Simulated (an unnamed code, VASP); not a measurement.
# SiO2 (Stishovite) in two plane-wave programs

One calculation is typed for both programs; each brings its own data sets and cutoff. How far apart do they land?

Calculated with the unnamed code; plane waves, with VASP 6.6.1 beside it; band structure at PBE and single point at HSE06.

### 1. Set-up

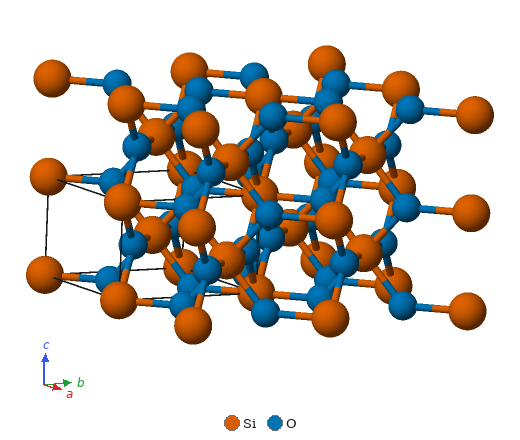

Start, viewed slightly off an axis; silicon orange, oxygen blue. 2×2×2 cells are drawn. Some periodic images of atoms are drawn too.

Structure file:

```cif
data_structure
_symmetry_space_group_name_H-M 'P 1'
_symmetry_Int_Tables_number 1
_cell_length_a 4.1773
_cell_length_b 4.1773
_cell_length_c 2.6652
_cell_angle_alpha 90.000
_cell_angle_beta 90.000
_cell_angle_gamma 90.000
_cell_volume 46.51
loop_
_atom_site_label
_atom_site_type_symbol
_atom_site_fract_x
_atom_site_fract_y
_atom_site_fract_z
_atom_site_occupancy
Si1 Si 0.00000 0.00000 0.00000 1
Si2 Si 0.50000 0.50000 0.50000 1
O3 O 0.30590 0.30590 0.00000 1
O4 O 0.19410 0.80590 0.50000 1
O5 O 0.69410 0.69410 0.00000 1
O6 O 0.80590 0.19410 0.50000 1
```

### 2. VASP: band structure, PBE

Levels along a path test the potential and the projectors away from the mesh points.

Lines of VASP's logs that name or quote its potential files are left out.

Contents of INCAR:

```
SYSTEM = SiO2
PREC = Accurate
ENCUT = 440
EDIFF = 1E-08
NELM = 100
ISMEAR = 0
SIGMA = 0.01
LREAL = .FALSE.
ALGO = Normal
GGA = PE
NBANDS = 22
LORBIT = 11
LWAVE = .TRUE.
LCHARG = .FALSE.
KPAR = 8
```

Contents of POSCAR:

```
SiO2
1.0
    4.1773000000      0.0000000000      0.0000000000
    0.0000000000      4.1773000000      0.0000000000
    0.0000000000      0.0000000000      2.6652000000
Si O
2 4
Direct
    0.0000000000      0.0000000000      0.0000000000
    0.5000000000      0.5000000000      0.5000000000
    0.3059000000      0.3059000000      0.0000000000
    0.1941000000      0.8059000000      0.5000000000
    0.6941000000      0.6941000000      0.0000000000
    0.8059000000      0.1941000000      0.5000000000
```

Contents of KPOINTS:

```
Automatic mesh
0
Gamma
4 4 6
0 0 0
```

Contents of KPOINTS_OPT:

```
Line mode
12
Line-mode
Reciprocal
  0.00000000   0.00000000   0.00000000 GAMMA
  0.00000000   0.50000000   0.00000000 X

  0.00000000   0.50000000   0.00000000 X
  0.50000000   0.50000000   0.00000000 M

  0.50000000   0.50000000   0.00000000 M
  0.00000000   0.00000000   0.00000000 GAMMA

  0.00000000   0.00000000   0.00000000 GAMMA
  0.00000000   0.00000000   0.50000000 Z

  0.00000000   0.00000000   0.50000000 Z
  0.00000000   0.50000000   0.50000000 R

  0.00000000   0.50000000   0.50000000 R
  0.50000000   0.50000000   0.50000000 A

  0.50000000   0.50000000   0.50000000 A
  0.00000000   0.00000000   0.50000000 Z

  0.00000000   0.50000000   0.00000000 X
  0.00000000   0.50000000   0.50000000 R

  0.50000000   0.50000000   0.00000000 M
  0.50000000   0.50000000   0.50000000 A
```

The projector-augmented-wave data sets are Si_GW and O_GW (PBE family, release 64).

Launch:

```
$ mpirun -np 8 vasp_std
```

Numbers of over 12 decimals in the logs are rounded to 6 here.

Output:

```text
[banner, memory and clock lines left out]
running    8 mpi-ranks, on    1 nodes
 distrk:  each k-point on    1 cores,    8 groups
 distr:  one band on    1 cores,    1 groups

 POSCAR found type information on POSCAR SiO
 POSCAR found :  2 types and       6 ions
|                                                                             |
|           W    W    AA    RRRRR   N    N  II  N    N   GGGG   !!!           |
|           W    W   A  A   R    R  NN   N  II  NN   N  G    G  !!!           |
|           W    W  A    A  R    R  N N  N  II  N N  N  G       !!!           |
|           W WW W  AAAAAA  RRRRR   N  N N  II  N  N N  G  GGG   !            |
|           WW  WW  A    A  R   R   N   NN  II  N   NN  G    G                |
|           W    W  A    A  R    R  N    N  II  N    N   GGGG   !!!           |
|                                                                             |
|     For optimal performance we recommend to set                             |
|       NCORE = 2 up to number-of-cores-per-socket                            |
|     NCORE specifies how many cores store one orbital (NPAR=cpu/NCORE).      |
|     This setting can greatly improve the performance of VASP for DFT.       |
|     The default, NCORE=1 might be grossly inefficient on modern             |
|     multi-core architectures or massively parallel machines. Do your        |
|     Unfortunately you need to use the default for GW and RPA                |
|     calculations (for HF NCORE is supported but not extensively tested      |
|     yet).                                                                   |
|                                                                             |

 LDA part: xc-table for (Slater+PW92), standard interpolation
 POSCAR, INCAR and KPOINTS ok, starting setup
 FFT: planning ... GRIDC
 FFT: planning ... GRID_SOFT
 FFT: planning ... GRID
 WAVECAR not read
 entering main loop
       N       E                     dE             d eps       ncg     rms          rms(c)
DAV:   1     0.236819694603E+03    0.23682E+03   -0.17024E+04  1332   0.141E+03
DAV:   2    -0.353031241105E+02   -0.27212E+03   -0.24921E+03  1406   0.530E+02
DAV:   3    -0.504570673479E+02   -0.15154E+02   -0.15007E+02  1480   0.115E+02
DAV:   4    -0.509436260378E+02   -0.48656E+00   -0.48533E+00  1548   0.239E+01
DAV:   5    -0.509631722265E+02   -0.19546E-01   -0.19542E-01  1592   0.400E+00    0.134E+01
DAV:   6    -0.462834029103E+02    0.46798E+01   -0.16179E+01  1728   0.441E+01    0.388E+00
DAV:   7    -0.462664552935E+02    0.16948E-01   -0.53185E-01  1486   0.585E+00    0.253E+00
DAV:   8    -0.462726014564E+02   -0.61462E-02   -0.79930E-02  1464   0.450E+00    0.361E-01
DAV:   9    -0.462710626447E+02    0.15388E-02   -0.15793E-02  1690   0.151E+00    0.864E-02
DAV:  10    -0.462712554132E+02   -0.19277E-03   -0.89088E-04  1624   0.281E-01    0.308E-02
DAV:  11    -0.462712472563E+02    0.81569E-05   -0.83518E-05  1680   0.976E-02    0.699E-03
DAV:  12    -0.462712474784E+02   -0.22215E-06   -0.41873E-06  1486   0.208E-02    0.502E-03
DAV:  13    -0.462712470186E+02    0.45986E-06   -0.18461E-06  1722   0.161E-02    0.836E-04
DAV:  14    -0.462712469712E+02    0.47355E-07   -0.91767E-08  1352   0.345E-03    0.398E-04
DAV:  15    -0.462712469735E+02   -0.23169E-08   -0.53611E-09   918   0.115E-03
   1 F= -.46271247E+02 E0= -.46271247E+02  d E =-.250208E-19
 Start KPOINTS_OPT (optional k-point list driver)
k-point batch [1-24\108]
       N       E                     dE             ncg
DAV:   1     0.734443191237E+04   -0.42659E+04     1220
DAV:   2     0.186986102169E+03   -0.71574E+04     1538
DAV:   3    -0.186716257033E+03   -0.37370E+03     1424
DAV:   4    -0.203211310793E+03   -0.16495E+02     1666
DAV:   5    -0.203608571183E+03   -0.39726E+00     1432
DAV:   6    -0.203635991910E+03   -0.27421E-01     1714
DAV:   7    -0.203636822327E+03   -0.83042E-03     1410
DAV:   8    -0.203636879027E+03   -0.56700E-04     1712
DAV:   9    -0.203636880523E+03   -0.14957E-05     1414
DAV:  10    -0.203636880596E+03   -0.73714E-07     1118
DAV:  11    -0.203636880601E+03   -0.47000E-08      950
[...]
k-point batch [97-108\108]
       N       E                     dE             ncg
DAV:   1     0.143804191233E+05   -0.98089E+04      624
DAV:   2     0.111128579475E+05   -0.32676E+04      790
DAV:   3     0.109542531408E+05   -0.15860E+03      712
DAV:   4     0.109473913734E+05   -0.68618E+01      856
DAV:   5     0.109472570332E+05   -0.13434E+00      702
DAV:   6     0.109472465121E+05   -0.10521E-01      912
DAV:   7     0.109472463526E+05   -0.15944E-03      698
DAV:   8     0.109472463437E+05   -0.89590E-05      888
DAV:   9     0.109472463435E+05   -0.14015E-06      636
DAV:  10     0.109472463435E+05   -0.47712E-08      504
 writing wavefunctions
```

Hardware: 8 MPI ranks of Intel Xeon 6975P-C (Granite Rapids), shared host.

Parts of OUTCAR (step 2):

```text
ion  position               nearest neighbor table
   1  0.000  0.000  0.000-   4 1.76   6 1.76   4 1.76   6 1.76   5 1.81   3 1.81
   2  0.500  0.500  0.500-   3 1.76   5 1.76   3 1.76   5 1.76   4 1.81   6 1.81
   3  0.306  0.306  0.000-   2 1.76   2 1.76   1 1.81
   4  0.194  0.806  0.500-   1 1.76   1 1.76   2 1.81
   5  0.694  0.694  0.000-   2 1.76   2 1.76   1 1.81
   6  0.806  0.194  0.500-   1 1.76   1 1.76   2 1.81

  LATTYP: Found a simple tetragonal cell.
 ALAT       =     4.1773000000
 C/A-ratio  =     0.6380197735

 Subroutine GETGRP returns: Found 16 space group operations
 (whereof  8 operations were pure point group operations)

The static configuration has the point symmetry D_2h.
 The point group associated with its full space group is D_4h.

 Found     24 irreducible k-points:

   k-points           NKPTS =     24   k-points in BZ     NKDIM =     24   number of bands    NBANDS=     22

   dimension x,y,z NGX =    30 NGY =   30 NGZ =   18
   dimension x,y,z NGXF=    60 NGYF=   60 NGZF=   36

   ENCUT  =  440.0 eV  32.34 Ry    5.69 a.u.   7.14  7.14  4.56*2*pi/ulx,y,z

   NELECT =      32.0000    total number of electrons

 k-points in reciprocal lattice and weights: Automatic mesh
   0.00000000  0.00000000  0.00000000       0.010
   0.25000000  0.00000000  0.00000000       0.042
   0.50000000  0.00000000  0.00000000       0.021
   0.25000000  0.25000000  0.00000000       0.042
   0.50000000  0.25000000  0.00000000       0.042
   0.50000000  0.50000000  0.00000000       0.010
   0.00000000  0.00000000  0.16666667       0.021
   0.25000000  0.00000000  0.16666667       0.083
   0.50000000  0.00000000  0.16666667       0.042
[...]
0.50000000  0.25000000  0.50000000       0.042
   0.50000000  0.50000000  0.50000000       0.010

 average (electrostatic) potential at core
       1 -64.8385       2 -64.8385       3 -67.0783       4 -67.0783       5 -67.0783
       6 -67.0783

 E-fermi :   8.0292

 k-point     1 :       0.0000    0.0000    0.0000
  band No.  band energies     occupation
    ...
     12       4.8090      2.00000
     13       5.4446      2.00000
     14       7.0849      2.00000
     15       7.0849      2.00000
     16       7.9697      2.00000
     17      13.5830      0.00000
     18      14.6767      0.00000
     19      16.4906      0.00000
     20      16.4906      0.00000
     21      19.0946      0.00000
    ...

 k-point     2 :       0.2500    0.0000    0.0000
  band No.  band energies     occupation
    ...
     12       4.9464      2.00000
     13       5.4778      2.00000
     14       5.8841      2.00000
     15       6.9817      2.00000
     16       7.5078      2.00000
     17      14.4665      0.00000
     18      15.2006      0.00000
     19      16.6591      0.00000
     20      16.7061      0.00000
     21      19.6490      0.00000
    ...

 k-point     3 :       0.5000    0.0000    0.0000
  band No.  band energies     occupation
    ...
     12       4.0736      2.00000
     13       5.2603      2.00000
     14       5.2603      2.00000
     15       6.8960      2.00000
     16       6.8960      2.00000
     17      15.7182      0.00000
     18      15.7182      0.00000
     19      17.0719      0.00000
     20      17.0719      0.00000
     21      19.0353      0.00000
    ...

  Total        1.5448827      1.5448827      2.2352185      0.0000000      0.0000000      0.0000000
  in kB       53.2212354     53.2212354     77.0033158      0.0000000      0.0000000      0.0000000
  external PRESSURE =      61.1485955 kB  Pullay stress =       0.0000000 kB

  energy-cutoff  :      440.00
  volume of cell :       46.51
      direct lattice vectors                 reciprocal lattice vectors
     4.177300000  0.000000000  0.000000000     0.239389079  0.000000000  0.000000000
     0.000000000  4.177300000  0.000000000     0.000000000  0.239389079  0.000000000
     0.000000000  0.000000000  2.665200000     0.000000000  0.000000000  0.375206363

 POSITION                                       TOTAL-FORCE (eV/Angst)
 -----------------------------------------------------------------------------------
      0.00000      0.00000      0.00000         0.000000      0.000000      0.000000
      2.08865      2.08865      1.33260         0.000000      0.000000      0.000000
      1.27784      1.27784      0.00000        -0.070609     -0.070609      0.000000
      0.81081      3.36649      1.33260         0.070609     -0.070609      0.000000
      2.89946      2.89946      0.00000         0.070609      0.070609      0.000000
      3.36649      0.81081      1.33260        -0.070609      0.070609      0.000000
 -----------------------------------------------------------------------------------
    total drift:                               -0.000000      0.000000     -0.000000

  FREE ENERGIE OF THE ION-ELECTRON SYSTEM (eV)
  ---------------------------------------------------
  free  energy   TOTEN  =       -46.2712469735 eV

  energy  without entropy=      -46.2712469735  energy(sigma->0) =      -46.27124697

 total charge
# of ion       s       p       d       tot
------------------------------------------
    1        0.564   0.846   0.436   1.846
    2        0.564   0.846   0.436   1.846
    3        1.524   3.648   0.000   5.171
    4        1.524   3.648   0.000   5.171
    5        1.524   3.648   0.000   5.171
    6        1.524   3.648   0.000   5.171
--------------------------------------------------
tot          7.221  16.283   0.871  24.376

[... 3 further parts left out ...]
```

The run ends at a pressure of 6.11 GPa, with forces up to 0.100 eV/Å.

### 3. The unnamed code: band structure, PBE

The unnamed code runs on its default PAW (the set named soft_2) files.

The same cell, functional, mesh and smearing now go to the unnamed code, which takes its cutoff from its data sets.

Contents of input.yaml:

```yaml
crystal:
  lattice:
    - [4.1773, 0.0, 0.0]
    - [0.0, 4.1773, 0.0]
    - [0.0, 0.0, 2.6652]
  atoms:
    - { symbol: Si, position: [0.0, 0.0, 0.0] }
    - { symbol: Si, position: [0.5, 0.5, 0.5] }
    - { symbol: O, position: [0.3059, 0.3059, 0.0] }
    - { symbol: O, position: [0.1941, 0.8059, 0.5] }
    - { symbol: O, position: [0.6941, 0.6941, 0.0] }
    - { symbol: O, position: [0.8059, 0.1941, 0.5] }
hamiltonian:
  xc: pbe
  pseudopotentials: { kind: paw }
kpoints:
  mp_grid: { grid: [4, 4, 6] }
  band_path:
    path:
      - [0.0, 0.0, 0.0]
      - [0.0, 0.13636, 0.0]
      - [0.0, 0.31818, 0.0]
      - [0.0, 0.5, 0.0]
      - [0.09091, 0.5, 0.0]
      - [0.27273, 0.5, 0.0]
      - [0.45455, 0.5, 0.0]
      - [0.45455, 0.45455, 0.0]
      - [0.27273, 0.27273, 0.0]
      - [0.09091, 0.09091, 0.0]
      - [0.0, 0.0, 0.0]
      - [0.0, 0.0, 0.18182]
      - [0.0, 0.0, 0.36364]
      - [0.0, 0.0, 0.5]
      - [0.0, 0.13636, 0.5]
      - [0.0, 0.31818, 0.5]
      - [0.0, 0.5, 0.5]
      - [0.09091, 0.5, 0.5]
      - [0.27273, 0.5, 0.5]
      - [0.45455, 0.5, 0.5]
      - [0.45455, 0.45455, 0.5]
      - [0.27273, 0.27273, 0.5]
      - [0.09091, 0.09091, 0.5]
      - [0.0, 0.5, 0.0]
      - [0.0, 0.5, 0.18182]
      - [0.0, 0.5, 0.36364]
      - [0.0, 0.5, 0.5]
      - [0.5, 0.5, 0.13636]
      - [0.5, 0.5, 0.31818]
      - [0.5, 0.5, 0.5]
    npoints: 1
scf:
  occupations: { method: gaussian, width: 0.01 }
  n_extra_bands: 9
output:
  forces: true
  stress: true
  eigenvalues: true
```

Launch:

```
$ dft run input.yaml --threads 4 --pin off --max-ram 9216MiB --backend cpu --events-out ev --progress --plain --runs-dir out
```

Output:

```text
scf.n_extra_bands = 9 over 16 filled bands (N_el = 32.0): the run solves 25 bands
Engine: dft, aarch64-unknown-linux-gnu
Pseudopotentials: kind: paw
Pseudopotential: Si, paw, valence charge 4, recommended cutoff 420 eV (normal), Si.paw
Pseudopotential: O, paw, valence charge 6, recommended cutoff 420 eV (normal), O.paw
Functional definition: PBE
  parameter kappa = 0.804
  parameter beta = 0.066725
  exchange = pbe_x(kappa = kappa, mu = beta*pi^2/3)
  correlation = pbe_c(beta = beta)
Crystal: 6 atoms, lattice volume = 46.507 Å³
Basis set: ecut = 420 eV, 913 PW (Γ), exchange–correlation on 60×60×36 points (8 copies of the dense FFT grid, shifted against one another)
Bands: 25, of which v1, the nominal top of the filled ones, is band 16 counted from 1 (15 counted from 0)
Symmetry: 16 space group operations
Space group: P42/mnm (ITA 136), of the structure as read, at distance tolerance 3.6e-5 Å
k-points: 24 of 96
Non-local potential: Si, projectors of the file, l = 0: 2, l = 1: 2, l = 2: 2
Non-local potential: O, projectors of the file, l = 0: 2, l = 1: 2, l = 2: 1
PAW form: soft (Blöchl's): semilocal exchange-correlation on the pseudo side does not see the compensation charge
PAW one-centre angular grid: Si, 110 points (default); XC on 64 Gauss nodes
PAW one-centre angular grid: O, 110 points (default); XC on 64 Gauss nodes
Initial density: superposition of atomic densities (neutral atoms: chi_scale 0, normalization atom), corrected by the library's trained network
Initial wavefunctions: pseudopotential atomic-orbital guess
Functional: x = pbe(κ = 0.804, μ = 0.219515), c = pbe(β = 0.066725)
SCF iter   1: F=—  HF=-3546.959979 eV  |F-HF|=—  |Δ(HF+E_count)|=         —  Δρ=3.26e-3  dr2=1.86e-3  ethr=1.77e-3  ⟨swp⟩=6.0  Hψ=3219  notcnv=0
preconditioner: auto → none  [insulator: Δε(μ)=5.641 eV  Ē_g=20.024 eV  σ=0.010 eV  W_gap=1.00  n_scr=10 (ndim 8)  ℏωp=30.8 eV  f_vac=0.000  D(μ)=0.00/eV (n_scr^D=0)  ε∞_Penn≈3.4]
SCF iter   2: F=—  HF=-3546.960618 eV  |F-HF|=—  |Δ(HF+E_count)|=   6.39e-4  Δρ=1.41e-3  dr2=2.40e-4  ethr=5.82e-6  ⟨swp⟩=2.4  Hψ=1309  notcnv=0  defer=83
SCF iter   3: F=—  HF=-3546.960775 eV  |F-HF|=—  |Δ(HF+E_count)|=   1.57e-4  Δρ=3.56e-4  dr2=1.68e-5  ethr=7.49e-7  ⟨swp⟩=2.9  Hψ=996  notcnv=0  defer=83
SCF iter   4: F=—  HF=-3546.960695 eV  |F-HF|=—  |Δ(HF+E_count)|=   7.93e-5  Δρ=5.73e-5  dr2=6.16e-7  ethr=5.24e-8  ⟨swp⟩=2.3  Hψ=890  notcnv=0  defer=83
iter 5 did not close the SCF: its close was put off for the readings that it lacked (scf_convergence_deferred on its scf_iter line)
SCF iter   5: F=-3546.960696 eV  HF=-3546.960696 eV  |F-HF|=1.18e-8  |Δ(HF+E_count)|=   5.49e-7  Δρ=6.65e-6  dr2=5.30e-9  ethr=1.93e-9  ⟨swp⟩=2.2  Hψ=916  notcnv=0  defer=83
SCF iter   6: F=-3546.960696 eV  HF=-3546.960696 eV  |F-HF|=3.23e-11  |Δ(HF+E_count)|=   1.29e-8  Δρ=6.70e-7  dr2=1.28e-10  ethr=1.66e-11  ⟨swp⟩=5.7  Hψ=2429  notcnv=0
SCF 1 converged in 6 iterations: F = -3546.960696 eV  dr2 = 1.28e-10
  greatest PAW one-centre occupation: 0.861 electrons in one spin orbital (limit 2), on the O atom at site 5 (counted from 0), in its partial waves of l = 0
NSCF: frozen V_eff on 30 k-points
SCF converged after 6 iterations
Free energy (F): -3546.960696 eV
Harris-Foulkes:  -3546.960696 eV  (|F-HF|=3.23e-11)
Internal energy: -3546.960696 eV  (E = F + TS)
E sigma→0 (E₀):  -3546.960696 eV
Fermi energy:    13.433037 eV
--- Per-component energies (eV) ---
  E_band       = 67.133752
  E_kinetic    = 816.382270
  E_local      = -1217.962358  (includes V_loc(G=0)·N_el)
  E_nonlocal   = 236.765386
  E_hartree    = 432.623351
  E_xc         = -412.517583
  E_vxc        = -480.380011  (∫ρ·V_xc dr)
  E_paw        = -1662.071345  (= ΣΔE_a)
  E_vpaw       = -152.928481  (= ΣTr[D̂ρ^β])
  E_aug_tail   = 0.010138  (compensation charges beyond the density's cutoff)
  E_ewald      = -1740.190554
  E_smearing   = -0.000000  (= −TS)
  E_closure    = -0.000000  (closes the sum)
  Σ components = -3546.960696   (vs F -3546.960696, Δ=0.00e0)
--- Forces (eV/Å), atoms counted from 1 ---
  atom   1  Si     0.00000000    -0.00000000     0.00000000
  atom   2  Si    -0.00000000    -0.00000000    -0.00000000
  atom   3  O     -0.05761068    -0.05761068     0.00000000
  atom   4  O      0.05761068    -0.05761068    -0.00000000
  atom   5  O      0.05761068     0.05761068    -0.00000000
  atom   6  O     -0.05761068     0.05761068     0.00000000
  max |Σ_I F_I| component: 1.39e-17 eV/Å
--- Stress (GPa, compression-positive) ---
       10.711090       0.000000       0.000000
        0.000000      10.711090       0.000000
        0.000000       0.000000      12.223041
  P = ⅓ Tr σ = 11.2151 GPa (112.151 kbar)
--- Band table (eV; the first three rows and the last of 24) ---
  k-point 0: bands = [... 12 lower, 8.1106, 9.7315, 9.7315, 10.6142, 16.2519, 17.3546, 19.1612, 19.1612, ... 5 higher]
  k-point 1: bands = [... 12 lower, 6.9801, 9.4549, 9.4549, 10.2725, 17.3956, 19.1472, 20.6371, 20.6371, ... 5 higher]
  k-point 2: bands = [... 12 lower, 5.8998, 8.6345, 8.6345, 9.1846, 18.6230, 20.9933, 21.4509, 22.9801, ... 5 higher]
  k-point 23: bands = [... 12 lower, 8.8528, 8.8528, 9.0545, 9.0545, 17.8306, 17.8306, 21.6732, 21.6732, ... 5 higher]
```

Elapsed: 1.6 s, on 4 threads of Arm Neoverse N1, shared host; peak memory 0.29 GiB; 4.8 s of CPU time.

(Part 1 of 2 ends here.)

[Lines on the potential files, build, host, timing and source positions are cut from VASP's logs without a mark.]

[Logs are printed without paths, hosts, clocks, repeated set-up lines and the standing remarks that a program may print on its own settings, such as how far it seeks lower states.]

[Hosts, paths, dates, database ids (printed as entryN), source tags and the programs' standing remarks are cut or masked in the printed files.]
